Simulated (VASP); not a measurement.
# Density of states of ZnSe

Stilleite (ZnSe), cubic, space group F4̄3m (No. 216), with a = 5.668 Å. Computed with r²SCAN in VASP (6 × 6 × 6 k-points). Zero is the top of the valence band.

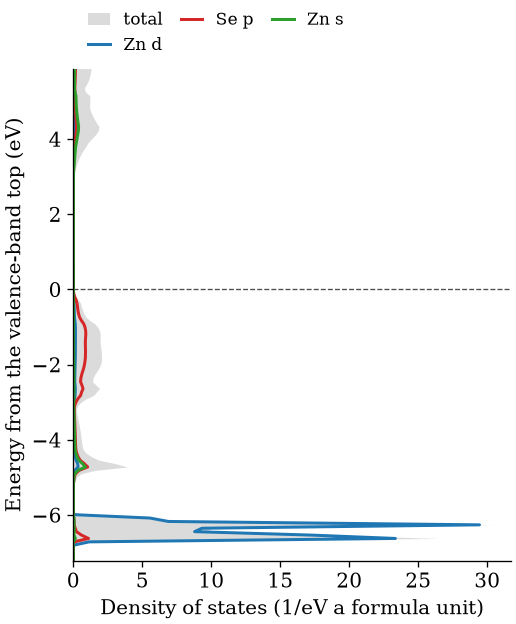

On the mesh of the run the filled and the empty states are 1.86 eV apart. The filled states reach without a break from zero down to about −5.1 eV and hold 6 electrons a formula unit; taken together they are mainly Se p (about 40 %). Below them, between −6.7 and −6.0 eV, lie states for 10 electrons: almost all Zn d. r²SCAN puts such filled d levels too high, by one to three eV. The run's other 2 electrons a formula unit lie deeper. r²SCAN as a rule gives too small a gap, so the measured one is probably larger. Just above the gap the states are so sparse that the curve seems empty up to about 3.3 eV. Shares are parts of the total, and like the curves by orbital they count only what lies inside spheres round the atoms. The run leaves out spin–orbit coupling, which splits some of these states by up to a few tenths of an eV.

Run time: 27 s on 2 MPI ranks of Intel Xeon 6975P-C (Granite Rapids), shared host (VASP, SCF and DOS, r2SCAN, ZnSe, 2 atoms, k-mesh 6×6×6, cutoff 400 eV).
